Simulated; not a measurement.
# Which axis? Three views of La₃Si₂

La₃Si₂, tetragonal, space group P4/mbm (No. 127), a = 7.941 Å and c = 4.484 Å. The picture shows the structure after relaxing cell and atoms with r²SCAN.

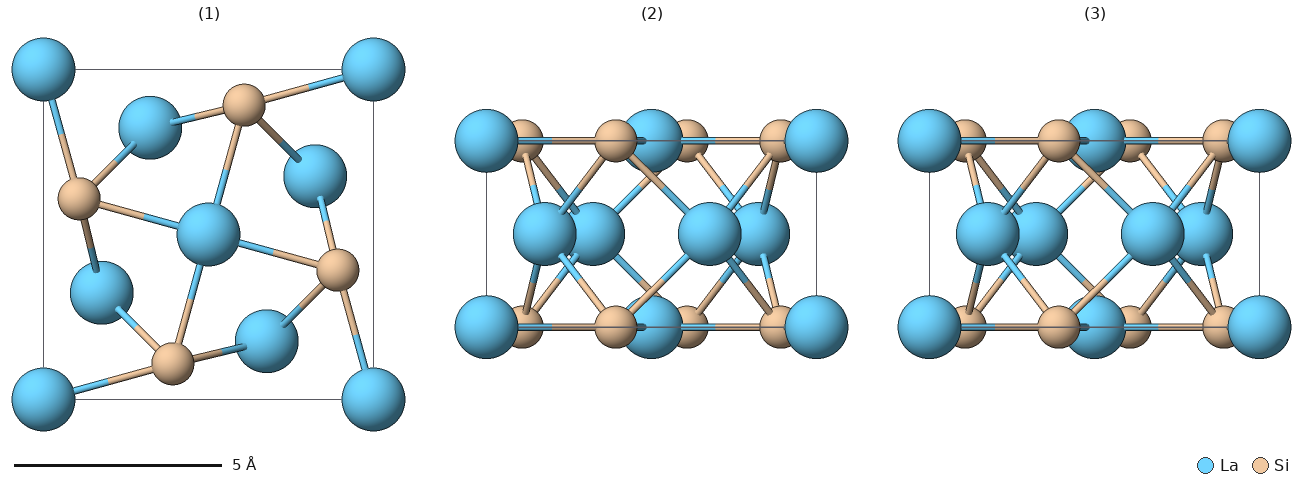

**Which panel looks down c?** Panel (1). Down c the outline of a tetragonal cell is a square, 7.94 Å on a side. The other two show rectangles of 7.94 by 4.48 Å.

Atoms that lie behind one another merge in such a view: the 22 balls drawn show at 18 places down a, 18 places down b and 13 places down c.

The run says nothing on whether this crystal structure is the stable one.

Cost of the run (cell relaxation, r2SCAN, La3Si2, 10 atoms, k-mesh 4×4×8, cutoff 500 eV): 96 s of wall time on 4 threads of Arm Neoverse V2, shared host.
